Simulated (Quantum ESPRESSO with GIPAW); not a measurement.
# Al₂SiO₅: ²⁹Si shift tensor and powder pattern

Al₂SiO₅ (space group Pnnm, No. 58). Shieldings were computed by the GIPAW method with PBEsol in Quantum ESPRESSO, after atoms and cell had been relaxed. A straight line, fitted to 5 measured shifts of other solids with a scatter of 0.8 ppm, turns shielding into shift; the zero is tetramethylsilane. The plot shows what the Si site would give in a powder that doesn't spin, from the shielding tensor alone; couplings to other nuclei are left out, and 0.72 ppm of broadening is added. The tensor is scaled by the slope of the line, as the shift is.

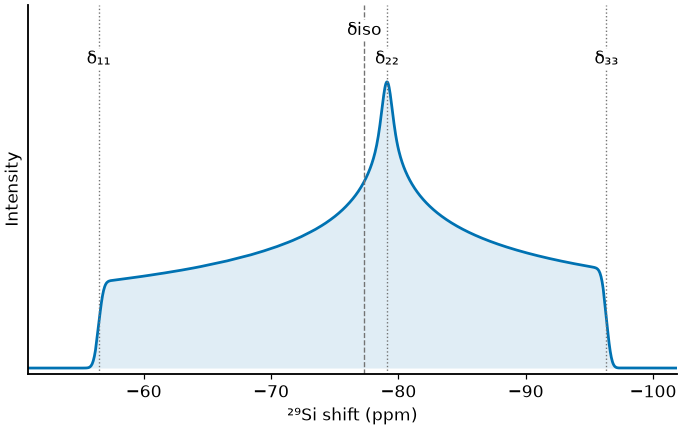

Each Si atom has four O at 1.63 to 1.65 Å, none of them bridging. The pattern's two ends give δ₁₁ = −56.5 ppm and δ₃₃ = −96.3 ppm, its peak δ₂₂ = −79.1 ppm. The span is 39.8 ppm. Fast spinning at the magic angle would gather all this into one line at the mean, −77.3 ppm.

Wall times in the study that this comes from, which may hold more runs than are used here (PBEsol, Al2SiO5, 32 atoms, k-mesh 2×2×3, cutoff 55 Ry), all on 4 MPI ranks of Arm Neoverse V2, shared host:

| program | run | wall time |
| --- | --- | --- |
| Quantum ESPRESSO's pw.x | SCF | 6.2 min |
| Quantum ESPRESSO's gipaw.x | NMR shieldings | 19 min |

Each time is that of one step. Some steps read the files of earlier runs, which need not all be listed here.

[This study's Quantum ESPRESSO runs used a patched development version (8.0dev).]
